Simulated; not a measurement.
## V_Mg (+1) in a 96-atom cell of MgF2 (P4_2/mnm)

Wanted: the geometry of V_Mg at charge +1 in MgF2 (P4_2/mnm), and the states that it brings. We take a cell of 96 host atoms with 1 Mg taken out.

Program: an electronic-structure code. Level of theory: plane-wave PAW DFT, PBEsol; relaxation and single points of a defect supercell at fixed charge in a uniform background. Results are calculated unless marked as measured.

### 1. Starting point

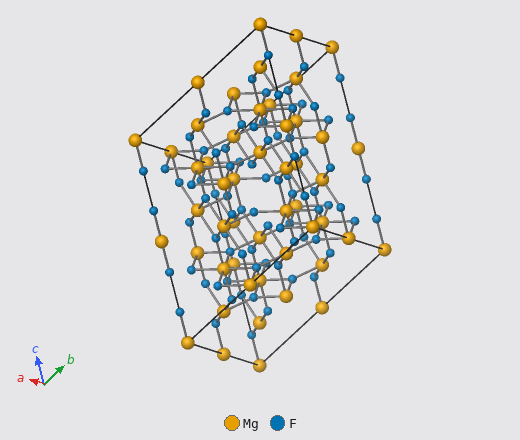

Start, viewed slightly off an axis; magnesium orange, fluorine blue. Some periodic images of atoms are drawn too.

The cell holds 95 atoms: 31 Mg and 64 F. Its edges and angles: a = 11.119 Å, b = 11.119 Å, c = 13.122 Å, α = 53.8°, β = 53.8°, γ = 72.3°. It derives from MgF2 (space group P4_2/mnm). Nearest the centre at fractional (0.500, 0.500, 0.500): F77 at 1.99 Å, F92 at 1.99 Å, F24 at 2.00 Å, F20 at 2.00 Å, F79 at 2.00 Å, F83 at 2.00 Å, Mg16 at 3.06 Å, Mg76 at 3.06 Å. The cell carries charge +1.

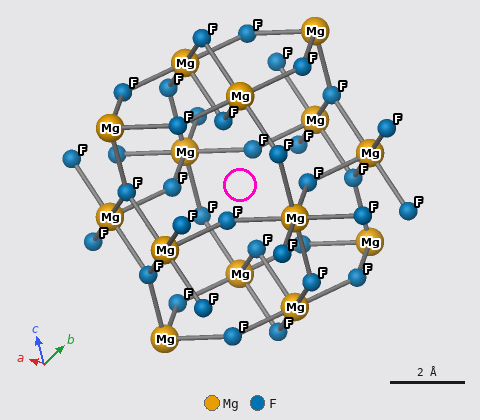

The atoms within 5 Å of the centre. A ring marks the centre wherever it is empty.

Known beforehand: the electronic dielectric constant, (2.03, 2.03, 2.06), and the static one, (5.73, 5.73, 4.84), from a response run on this crystal (DFPT, PBEsol) at that run's own cell.

The cell's shortest repeat is 11.1 Å.

The total moment is held at 1 μB.

### 2. Relaxation, PBEsol

Random displacements of about 0.05 Å break the site symmetry at the start, so that the relaxation can reach a distorted minimum if there is one. Forces are taken at one point at (¼, ¼, ¼). The cell holds 1 electron fewer than the neutral one, with a uniform background that keeps it neutral on the whole. The electron count is odd, so at least one spin is unpaired; this run locks the moment at 1 μB.

A first try with fixed occupations did not converge (80 cycles in all, 3.4 min). This run has a Fermi–Dirac width of 0.01 eV.

The input, qp1_M1.relax_smeared/input.yaml:

```yaml
crystal:
  lattice:
    - [0.0, 9.27873723, 6.12728237]
    - [9.27873723, 0.0, 6.12728237]
    - [9.27873723, 9.27873723, 0.0]
  atoms:
    - { symbol: Mg, position: [0.125, 0.125, 0.125] }
    - { symbol: Mg, position: [0.375, 0.375, 0.375] }
[... 11 atom lines left out ...]
    - { symbol: Mg, position: [0.375, 0.375, 0.875] }
[... 1 atom line left out ...]
    - { symbol: Mg, position: [0.25, 0.25, 0.75] }
[... 1 atom line left out ...]
    - { symbol: F, position: [0.25, 0.25, 0.59826869] }
[... 1 atom line left out ...]
    - { symbol: F, position: [0.47326869, 0.27673131, 0.625] }
[... 1 atom line left out ...]
    - { symbol: F, position: [0.25, 0.25, 0.90173131] }
[... 1 atom line left out ...]
    - { symbol: F, position: [0.27673131, 0.47326869, 0.625] }
[... 1 atom line left out ...]
    - { symbol: Mg, position: [0.375, 0.875, 0.375] }
[... 1 atom line left out ...]
    - { symbol: Mg, position: [0.25, 0.75, 0.25] }
    - { symbol: F, position: [0.0, 0.5, 0.34826869] }
[... 1 atom line left out ...]
    - { symbol: F, position: [0.22326869, 0.52673131, 0.375] }
    - { symbol: F, position: [0.47326869, 0.77673131, 0.125] }
    - { symbol: F, position: [0.0, 0.5, 0.15173131] }
    - { symbol: F, position: [0.25, 0.75, 0.40173131] }
[... 2 atom lines left out ...]
    - { symbol: Mg, position: [0.125, 0.625, 0.625] }
[... 2 atom lines left out ...]
    - { symbol: Mg, position: [0.25, 0.75, 0.75] }
    - { symbol: F, position: [0.0, 0.5, 0.84826869] }
    - { symbol: F, position: [0.25, 0.75, 0.59826869] }
    - { symbol: F, position: [0.22326869, 0.52673131, 0.875] }
    - { symbol: F, position: [0.47326869, 0.77673131, 0.625] }
    - { symbol: F, position: [0.0, 0.5, 0.65173131] }
[... 4 atom lines left out ...]
    - { symbol: Mg, position: [0.875, 0.375, 0.375] }
[... 1 atom line left out ...]
    - { symbol: Mg, position: [0.75, 0.25, 0.25] }
    - { symbol: F, position: [0.5, 0.0, 0.34826869] }
[... 4 atom lines left out ...]
    - { symbol: F, position: [0.75, 0.25, 0.40173131] }
    - { symbol: F, position: [0.52673131, 0.22326869, 0.375] }
    - { symbol: F, position: [0.77673131, 0.47326869, 0.125] }
    - { symbol: Mg, position: [0.625, 0.125, 0.625] }
[... 2 atom lines left out ...]
    - { symbol: Mg, position: [0.75, 0.25, 0.75] }
    - { symbol: F, position: [0.5, 0.0, 0.84826869] }
    - { symbol: F, position: [0.75, 0.25, 0.59826869] }
[... 2 atom lines left out ...]
    - { symbol: F, position: [0.5, 0.0, 0.65173131] }
[... 1 atom line left out ...]
    - { symbol: F, position: [0.52673131, 0.22326869, 0.875] }
    - { symbol: F, position: [0.77673131, 0.47326869, 0.625] }
    - { symbol: Mg, position: [0.625, 0.625, 0.125] }
[... 2 atom lines left out ...]
    - { symbol: Mg, position: [0.75, 0.75, 0.25] }
    - { symbol: F, position: [0.5, 0.5, 0.34826869] }
    - { symbol: F, position: [0.75, 0.75, 0.09826869] }
    - { symbol: F, position: [0.72326869, 0.52673131, 0.375] }
[... 1 atom line left out ...]
    - { symbol: F, position: [0.5, 0.5, 0.15173131] }
    - { symbol: F, position: [0.75, 0.75, 0.40173131] }
    - { symbol: F, position: [0.52673131, 0.72326869, 0.375] }
[... 1 atom line left out ...]
    - { symbol: Mg, position: [0.625, 0.625, 0.625] }
[... 2 atom lines left out ...]
    - { symbol: F, position: [0.5, 0.5, 0.84826869] }
[... 3 atom lines left out ...]
    - { symbol: F, position: [0.5, 0.5, 0.65173131] }
[... 2 atom lines left out ...]
    - { symbol: F, position: [0.77673131, 0.97326869, 0.625] }
  host:
    repeats: [2, 2, 2]
    atoms:
      - { symbol: Mg, position: [0.25, 0.25, 0.25] }
      - { symbol: Mg, position: [0.75, 0.75, 0.75] }
      # ... 10 more atoms of the perfect host
total_charge: 1
basis:
  ecutwfc: 420
  xc_grid: 2
hamiltonian:
  xc: pbesol
  pseudopotentials: { kind: paw, paw: { folder: soft_1 }, xc_functional: pbe }
kpoints:
  mp_grid: { grid: [1, 1, 1], shift: [0.25, 0.25, 0.25] }
magnetization:
  spin_polarized: true
  initial_magnetization: 1
  spin_locking: { lock_magnetization: hard }
scf:
  occupations: { method: fermi_dirac, width: 0.01 }
  max_iter: 80
output:
  forces: true
  charged_corrections:
    epsilon: [2.03, 2.03, 2.06]
    static_epsilon: [5.73, 5.73, 4.84]
    defect_position: [0.5, 0.5, 0.5]
relax:
  f_tol: 0.02
  max_steps: 80
  random_displacement: { amplitude: 0.05, seed: 5773 }
checkpoint:
  write: "../qp1_M1.relax_smeared.run"
  compress: false
  write_wavefunctions: true
  write_every: 100000
```

The run is started by

```bash
> dft run input.yaml --threads 8 --pin off --max-ram 15073MiB --backend cpu --events-out ev --progress --plain --runs-dir out
```

Numbers of over 12 decimals in the logs are rounded to 6 here.

Output:

```text
[... repeated set-up lines and file paths are left out, and long positions are rounded to six places ...]
Engine: dft, aarch64-unknown-linux-gnu
Pseudopotentials: kind: paw
Pseudopotential: Mg, paw, valence charge 10, recommended cutoff 420 eV (normal), soft_1/Mg.paw
Pseudopotential: F, paw, valence charge 7, recommended cutoff 420 eV (normal), soft_1/F.paw
Functional definition: PBEsol
  exchange = pbesol_x
  correlation = pbesol_c
Crystal: 95 atoms, lattice volume = 1055.056 Å³
Basis set: ecut = 420 eV, 20593 PW (Γ), exchange–correlation on 150×150×180 points (8 copies of the dense FFT grid, shifted against one another)
Bands: 474, of which v1, the nominal top of the filled ones, is band 379 counted from 1 (378 counted from 0)
Symmetry: 1 space group operations
k-points: 1
Non-local potential: Mg, projectors of the file, l = 0: 3, l = 1: 2, l = 2: 1
Non-local potential: F, projectors of the file, l = 0: 2, l = 1: 2, l = 2: 1
PAW form: soft (Blöchl's): semilocal exchange-correlation on the pseudo side does not see the compensation charge
PAW frozen core: Mg, regenerated for the run's functional, and the local potential with it (the file was generated under x = pbe(κ = 0.804, μ = 0.219515), c = pbe(β = 0.066725))
PAW frozen core: F, regenerated for the run's functional, and the local potential with it (the file was generated under x = pbe(κ = 0.804, μ = 0.219515), c = pbe(β = 0.066725))
PAW one-centre angular grid: Mg, 110 points (default); XC on 64 Gauss nodes
PAW one-centre angular grid: F, 110 points (default); XC on 64 Gauss nodes
Initial density: superposition of atomic densities (chi_scale 0.1, normalization cell, long waves kept (reshape's long-wave potential 0.63 eV rms))
Starting moments: Σ|m| = 1 μB on 95 of 95 sites
Initial wavefunctions: pseudopotential atomic-orbital guess
Functional: x = pbesol(κ = 0.804, μ = 0.123457), c = pbesol(β = 0.046)
SCF iter   1: F=—  HF=-110690.220490 eV  |F-HF|=—  |Δ(HF+E_count)|=         —  Δρ=6.57e-2 (↑6.01e-2 ↓6.57e-2)  dr2=1.30e2  dr2_m=5.50e-1  M=1.000 μB ∫|m|=1.076 μB  β_m=0.30  ethr=3.10e-3  ⟨swp⟩=6.0  Hψ=4076  notcnv=0  defer=50
preconditioner: auto → Resta (q_TF=auto, 2.581 Å⁻¹)  ε∞=3.0  [insulator: Δε(μ)=0.058 eV  Ē_g=18.127 eV  σ=0.010 eV  W_gap=0.90  n_scr=312 (ndim 8)  ℏωp=25.8 eV  f_vac=0.009  D(μ)=10.48/eV (n_scr^D=42)  ε∞_Penn≈3.0]
spin=Collinear: Resta preconditioning applied to the charge; magnetization (m = ρ↑ − ρ↓) channel mixes plain (no charge-response kernel on spin).
SCF iter   2: F=—  HF=-110666.935545 eV  |F-HF|=—  |Δ(HF+E_count)|=    2.33e1  Δρ=4.52e-2 (↑3.93e-2 ↓4.52e-2)  dr2=6.57e1  dr2_m=5.21e-1  M=1.000 μB ∫|m|=1.117 μB  β_m=0.40  ethr=3.10e-3  ⟨swp⟩=2.0  Hψ=1802  notcnv=0  defer=176
SCF iter   3: F=—  HF=-110658.353404 eV  |F-HF|=—  |Δ(HF+E_count)|=    8.58e0  Δρ=4.79e-2 (↑3.41e-2 ↓4.79e-2)  dr2=7.58e1  dr2_m=1.41e0  M=1.000 μB ∫|m|=1.149 μB  β_m=0.43  ethr=3.10e-3  ⟨swp⟩=2.0  Hψ=1655  notcnv=0  defer=176
SCF iter   4: F=—  HF=-110663.171681 eV  |F-HF|=—  |Δ(HF+E_count)|=    4.82e0  Δρ=5.61e-2 (↑3.78e-2 ↓5.61e-2)  dr2=9.73e1  dr2_m=1.78e0  M=1.000 μB ∫|m|=1.135 μB  β_m=0.34  ethr=3.10e-3  ⟨swp⟩=3.0  Hψ=2008  notcnv=0  defer=176
SCF iter   5: F=—  HF=-110653.962740 eV  |F-HF|=—  |Δ(HF+E_count)|=    9.21e0  Δρ=3.30e-2 (↑1.73e-2 ↓3.30e-2)  dr2=2.79e1  dr2_m=1.25e0  M=1.000 μB ∫|m|=1.329 μB  β_m=0.45  ethr=3.10e-3  ⟨swp⟩=2.0  Hψ=1616  notcnv=0  defer=176
SCF iter   6: F=—  HF=-110653.602402 eV  |F-HF|=—  |Δ(HF+E_count)|=   3.60e-1  Δρ=4.12e-2 (↑2.66e-2 ↓4.12e-2)  dr2=5.57e1  dr2_m=1.22e0  M=1.000 μB ∫|m|=1.135 μB  β_m=0.39  ethr=3.10e-3  ⟨swp⟩=2.0  Hψ=1616  notcnv=0  defer=176
SCF iter   7: F=—  HF=-110654.628514 eV  |F-HF|=—  |Δ(HF+E_count)|=    1.03e0  Δρ=3.76e-2 (↑2.36e-2 ↓3.76e-2)  dr2=4.12e1  dr2_m=9.66e-1  M=1.000 μB ∫|m|=1.176 μB  β_m=0.29  ethr=3.10e-3  ⟨swp⟩=2.0  Hψ=1616  notcnv=0  defer=176
SCF iter   8: F=—  HF=-110651.571617 eV  |F-HF|=—  |Δ(HF+E_count)|=    3.06e0  Δρ=2.54e-2 (↑1.03e-2 ↓2.54e-2)  dr2=1.33e1  dr2_m=8.43e-1  M=1.000 μB ∫|m|=1.137 μB  β_m=0.36  ethr=3.10e-3  ⟨swp⟩=3.0  Hψ=1299  notcnv=0  defer=176
SCF iter   9: F=—  HF=-110650.572391 eV  |F-HF|=—  |Δ(HF+E_count)|=   9.99e-1  Δρ=2.69e-2 (↑1.19e-2 ↓2.69e-2)  dr2=1.81e1  dr2_m=8.12e-1  M=1.000 μB ∫|m|=1.511 μB  β_m=0.43  ethr=1.76e-3  ⟨swp⟩=2.0  Hψ=1105  notcnv=0  defer=176
SCF iter  10: F=—  HF=-110651.455102 eV  |F-HF|=—  |Δ(HF+E_count)|=   8.83e-1  Δρ=3.71e-2 (↑2.25e-2 ↓3.71e-2)  dr2=4.42e1  dr2_m=1.22e0  M=1.000 μB ∫|m|=1.167 μB  β_m=0.13  ethr=1.76e-3  ⟨swp⟩=3.0  Hψ=1304  notcnv=0  defer=176  recentre
SCF iter  11: F=—  HF=-110650.291950 eV  |F-HF|=—  |Δ(HF+E_count)|=    1.16e0  Δρ=1.57e-2 (↑7.22e-3 ↓1.57e-2)  dr2=6.17e0  dr2_m=4.66e-1  M=1.000 μB ∫|m|=1.181 μB  β_m=0.19  ethr=1.76e-3  ⟨swp⟩=2.5  Hψ=945  notcnv=0  defer=176
SCF iter  12: F=—  HF=-110651.193569 eV  |F-HF|=—  |Δ(HF+E_count)|=   9.02e-1  Δρ=2.66e-2 (↑2.18e-2 ↓2.66e-2)  dr2=1.86e1  dr2_m=1.65e0  M=1.000 μB ∫|m|=2.059 μB  β_m=0.18  ethr=8.15e-4  ⟨swp⟩=2.5  Hψ=1398  notcnv=0  defer=176  recentre
SCF iter  13: F=—  HF=-110650.576804 eV  |F-HF|=—  |Δ(HF+E_count)|=   6.17e-1  Δρ=2.90e-2 (↑2.02e-2 ↓2.90e-2)  dr2=2.86e1  dr2_m=6.89e-1  M=1.000 μB ∫|m|=1.334 μB  β_m=0.17  ethr=8.15e-4  ⟨swp⟩=2.0  Hψ=1299  notcnv=0  defer=176
SCF iter  14: F=—  HF=-110650.130173 eV  |F-HF|=—  |Δ(HF+E_count)|=   4.47e-1  Δρ=1.41e-2 (↑5.75e-3 ↓1.41e-2)  dr2=4.33e0  dr2_m=4.23e-1  M=1.000 μB ∫|m|=1.566 μB  β_m=0.25  ethr=8.15e-4  ⟨swp⟩=2.0  Hψ=777  notcnv=0  defer=176
SCF iter  15: F=—  HF=-110650.263426 eV  |F-HF|=—  |Δ(HF+E_count)|=   1.33e-1  Δρ=2.56e-2 (↑1.37e-2 ↓2.56e-2)  dr2=1.88e1  dr2_m=7.75e-1  M=1.000 μB ∫|m|=1.443 μB  β_m=0.16  ethr=5.71e-4  ⟨swp⟩=2.0  Hψ=1102  notcnv=0  defer=176  recentre
SCF iter  16: F=—  HF=-110650.064240 eV  |F-HF|=—  |Δ(HF+E_count)|=   1.99e-1  Δρ=1.92e-2 (↑4.60e-3 ↓1.92e-2)  dr2=6.35e0  dr2_m=7.66e-1  M=1.000 μB ∫|m|=2.163 μB  β_m=0.15  ethr=5.71e-4  ⟨swp⟩=1.5  Hψ=773  notcnv=0  defer=176
SCF iter  17: F=—  HF=-110650.108465 eV  |F-HF|=—  |Δ(HF+E_count)|=   4.42e-2  Δρ=2.26e-2 (↑6.35e-3 ↓2.26e-2)  dr2=1.06e1  dr2_m=8.43e-1  M=1.000 μB ∫|m|=1.767 μB  β_m=0.14  ethr=5.71e-4  ⟨swp⟩=2.5  Hψ=953  notcnv=0  defer=176
SCF iter  18: F=—  HF=-110649.964185 eV  |F-HF|=—  |Δ(HF+E_count)|=   1.44e-1  Δρ=1.22e-2 (↑4.60e-3 ↓1.22e-2)  dr2=2.95e0  dr2_m=3.30e-1  M=1.000 μB ∫|m|=1.523 μB  β_m=0.03  ethr=5.71e-4  ⟨swp⟩=1.0  Hψ=772  notcnv=0  defer=176
[...]
SCF iter  21: F=—  HF=-110650.996527 eV  |F-HF|=—  |Δ(HF+E_count)|=   6.33e-9  Δρ=3.73e-6 (↑2.22e-6 ↓3.73e-6)  dr2=1.40e-7  dr2_m=4.50e-8  M=1.000 μB ∫|m|=2.275 μB  β_m=0.18  ethr=1.32e-11  ⟨swp⟩=3.0  Hψ=2107  notcnv=0
SCF iter  22: F=—  HF=-110650.996527 eV  |F-HF|=—  |Δ(HF+E_count)|=   2.47e-9  Δρ=3.03e-6 (↑2.05e-6 ↓3.03e-6)  dr2=1.40e-7  dr2_m=3.43e-8  M=1.000 μB ∫|m|=2.275 μB  β_m=0.23  ethr=1.76e-11  ⟨swp⟩=1.0  Hψ=772  notcnv=0  defer=176
iter 23 did not close the SCF: its close was put off for a magnetic moment that had not settled (scf_convergence_deferred on its scf_iter line)
SCF iter  23: F=-110650.996527 eV  HF=-110650.996527 eV  |F-HF|=1.39e-8  |Δ(HF+E_count)|=  3.35e-10  Δρ=1.62e-6 (↑1.08e-6 ↓1.62e-6)  dr2=2.26e-8  dr2_m=1.09e-8  M=1.000 μB ∫|m|=2.275 μB  β_m=0.49  ethr=1.32e-11  ⟨swp⟩=2.0  Hψ=1742  notcnv=0
SCF iter  24: F=—  HF=-110650.996527 eV  |F-HF|=—  |Δ(HF+E_count)|=   1.22e-8  Δρ=4.65e-6 (↑3.30e-6 ↓4.65e-6)  dr2=4.38e-7  dr2_m=7.46e-8  M=1.000 μB ∫|m|=2.274 μB  β_m=0.33  ethr=2.99e-12  ⟨swp⟩=2.0  Hψ=1309  notcnv=0  defer=176  recentre
SCF iter  25: F=—  HF=-110650.996527 eV  |F-HF|=—  |Δ(HF+E_count)|=   5.31e-9  Δρ=3.69e-6 (↑6.80e-7 ↓3.69e-6)  dr2=1.78e-7  dr2_m=3.19e-8  M=1.000 μB ∫|m|=2.275 μB  β_m=0.23  ethr=2.99e-12  ⟨swp⟩=2.0  Hψ=1197  notcnv=0  defer=176
SCF iter  26: F=—  HF=-110650.996527 eV  |F-HF|=—  |Δ(HF+E_count)|=   2.85e-9  Δρ=4.19e-6 (↑1.00e-6 ↓4.19e-6)  dr2=2.43e-7  dr2_m=3.83e-8  M=1.000 μB ∫|m|=2.275 μB  β_m=0.16  ethr=2.99e-12  ⟨swp⟩=2.0  Hψ=1166  notcnv=0  defer=176
iter 27 did not close the SCF: its close was put off for a magnetic moment that had not settled (scf_convergence_deferred on its scf_iter line)
SCF iter  27: F=-110650.996527 eV  HF=-110650.996527 eV  |F-HF|=1.01e-8  |Δ(HF+E_count)|=   6.42e-9  Δρ=1.01e-6 (↑6.15e-7 ↓1.01e-6)  dr2=1.30e-8  dr2_m=3.35e-9  M=1.000 μB ∫|m|=2.275 μB  β_m=0.22  ethr=2.99e-12  ⟨swp⟩=1.0  Hψ=2117  notcnv=0
iter 28 did not close the SCF: its close was put off for a magnetic moment that had not settled (scf_convergence_deferred on its scf_iter line)
SCF iter  28: F=-110650.996527 eV  HF=-110650.996527 eV  |F-HF|=9.82e-9  |Δ(HF+E_count)|=  3.20e-10  Δρ=8.14e-7 (↑6.96e-7 ↓8.14e-7)  dr2=1.21e-8  dr2_m=2.64e-9  M=1.000 μB ∫|m|=2.275 μB  β_m=0.20  ethr=1.71e-12  ⟨swp⟩=1.0  Hψ=2117  notcnv=0
SCF iter  29: F=-110650.996527 eV  HF=-110650.996527 eV  |F-HF|=4.69e-9  |Δ(HF+E_count)|=  2.04e-10  Δρ=7.05e-7 (↑4.67e-7 ↓7.05e-7)  dr2=6.15e-9  dr2_m=2.01e-9  M=1.000 μB ∫|m|=2.275 μB  ethr=1.59e-12  ⟨swp⟩=1.0  Hψ=1730  notcnv=0
SCF 8 converged in 29 iterations: F = -110650.996527 eV  dr2 = 6.15e-9
relax step   8: F+E_penalty+E_count = -110650.99652657 eV  Δ(F+E_penalty+E_count) = -7.936e-5 eV  max|allowed force component| = 1.981e-2 eV/Å  Δτ_max = 0.0157 Å  (29 SCF iters, accepted)
NSCF: frozen V_eff on 1 k-points
the band table was solved once a step of the walk had ended and its energy, with any forces and stress, was formed, with the checks that follow a solve (3512 applications of the Hamiltonian). They found nothing against the state; [...]
SCF converged after 29 iterations
Stability checked in part: among states of this total moment the steps that led to this state did not find it unstable. No probe was made; neither looks for a lower state of another moment (fixed_total_moment; see scf.lower_state_search)
Magnetization: 1.0000 μB (379.0000 up, 378.0000 down)
Absolute magnetization: 2.2810 μB (∫|ρ↑−ρ↓|, with the PAW one-centre terms)
Spin contamination: 0.6071 ħ² per cell (⟨S²⟩ above its minimum at these occupations)
Per-site moments (μB) at R_I (Å): [(3.348077499191824e-6, 0.821169), (-0.000521002, 0.815455), (0.000120381, 0.822718), [... 92 left out ...]
Free energy (F): -110650.996527 eV
Harris-Foulkes:  -110650.996527 eV  (|F-HF|=4.69e-9)
Internal energy: -110650.993744 eV  (E = F + TS)
E sigma→0 (E₀):  -110650.995135 eV
Entropy (-TS):   -0.002783 eV (-0.029 meV/atom)
Fermi energy:    1.868511 (↑ 1.832575, ↓ 1.886488) eV
--- Per-component energies (eV) ---
  E_band       = -13026.122108
  E_kinetic    = 14894.990264
  E_local      = -88110.256668  (includes V_loc(G=0)·N_el)
  E_nonlocal   = 11655.060522
  E_hartree    = 30929.078458
  E_xc         = -5699.816170
  E_vxc        = -7361.280797  (∫ρ·V_xc dr)
  E_paw        = -21668.525422  (= ΣΔE_a)
  E_vpaw       = -5962.832860  (= ΣTr[D̂ρ^β])
  E_aug_tail   = 0.040168  (compensation charges beyond the density's cutoff)
  E_ewald      = -52656.105958
  E_core_change = 4.541062  (= ΣΔE_core)
  E_smearing   = -0.002783  (= −TS)
  E_closure    = -0.000000  (closes the sum)
  E_deformation_potential = 12.602129  (in the stress; not in F)
  Σ components = -110650.996527   (vs F -110650.996527, Δ=0.00e0)
--- Forces (eV/Å), atoms counted from 1 ---
  atom   1  Mg     0.00187966     0.00424827    -0.00227086
  atom   2  Mg     0.00699916    -0.00618506     0.00346268
  [... 13 atoms left out ...]
  atom  16  Mg    -0.00011252    -0.00087400     0.00183028
  [... 3 atoms left out ...]
  atom  20  F     -0.00372552     0.00138951    -0.00025583
  [... 3 atoms left out ...]
  atom  24  F      0.00473198     0.00128489    -0.00016673
  [... 17 atoms left out ...]
  atom  42  F      0.00286925     0.00408370     0.00451155
  [... 15 atoms left out ...]
  atom  58  F      0.00052010    -0.00080440    -0.00149644
  [... 17 atoms left out ...]
  atom  76  Mg    -0.00375588    -0.00164840    -0.00032810
  atom  77  F     -0.00456874     0.00517154    -0.00112252
  [... 1 atom left out ...]
  atom  79  F      0.00302122    -0.00531235     0.00061322
  [... 3 atoms left out ...]
  atom  83  F      0.00403134     0.01123365     0.00116718
  [... 8 atoms left out ...]
  atom  92  F      0.00312683     0.00050444    -0.00523031
  [... 3 atoms left out ...]
  max |Σ_I F_I| component: 2.12e-5 eV/Å
--- Charged-cell corrections in eV (Makov–Payne, q = +1.000 e, ε = [5.730, 5.730, 4.840]) ---
  F (periodic)     = -110650.996527  (uncorrected; the corrections below are reported, never added to it)
  E_corr1          = +0.377146  (monopole, q²α_M/2ε̄L, of the cell on which ε is isotropic)
  F Makov-Payne    = -110650.619380  (F + E_corr1; no measured alignment; for a localised charge, not one spread in a band: unchecked)
  no potential alignment in this run, which stands beside a crystal: run the host's input off dft write-host-input, and read the two finished runs by dft place-levels (neither reads a slab, a wire or a sheet, whose cell leaves a vacuum)
--- Band table (eV) ---
  k-point 0 ↑: bands = ["-68.5469", "-68.5151", "-68.4967", "-68.4952", [... 466 left out ...] "17.6194", "17.6220", "17.6267", "17.6641"]
  k-point 0 ↓: bands = ["-68.5472", "-68.5151", "-68.4967", "-68.4952", [... 466 left out ...] "17.6209", "17.6257", "17.6301", "17.6716"]
--- Relaxed structure (8 steps of the walk, 8 accepted, 0 SCFs on fresh bases) ---
  F+E_penalty+E_count = -110650.99652657 eV   max|allowed force component| = 1.981e-2 eV/Å
  atoms:
    - { symbol: Mg, position: [0.124536, 0.124450, 0.125970] }
    - { symbol: Mg, position: [0.374099, 0.374057, 0.376760] }
    [... 13 atoms left out ...]
    - { symbol: Mg, position: [0.251043, 0.250999, 0.748809] }
    [... 3 atoms left out ...]
    - { symbol: F, position: [0.466482, 0.253877, 0.642130] }
    [... 3 atoms left out ...]
    - { symbol: F, position: [0.256356, 0.467076, 0.640414] }
    [... 17 atoms left out ...]
    - { symbol: F, position: [0.246158, 0.752849, 0.599295] }
    [... 15 atoms left out ...]
    - { symbol: F, position: [0.753360, 0.247220, 0.401002] }
    [... 17 atoms left out ...]
    - { symbol: Mg, position: [0.747495, 0.747421, 0.252874] }
    - { symbol: F, position: [0.499231, 0.497865, 0.348121] }
    [... 1 atom left out ...]
    - { symbol: F, position: [0.745464, 0.531802, 0.361464] }
    [... 3 atoms left out ...]
    - { symbol: F, position: [0.531331, 0.743862, 0.360617] }
    [... 8 atoms left out ...]
    - { symbol: F, position: [0.502543, 0.499039, 0.652277] }
    [... 3 atoms left out ...]
```

Elapsed: 13 min, on 8 threads of Arm Neoverse V1, shared host; peak memory 5.5 GiB.

[end of part 1 of 2]

[Logs are printed without paths, hosts, clocks, repeated set-up lines and the standing remarks that a program may print on its own settings, such as how far it seeks lower states.]

[Hosts, paths, dates, database ids (printed as entryN), source tags and the programs' standing remarks are cut or masked in the printed files.]

[A defect's name tells the site on which it was built; relaxed atoms can leave that site.]

[For some hosts the program warned that the k-mesh of the response run may be too coarse for force constants and the static dielectric constant; such warnings are not shown here.]
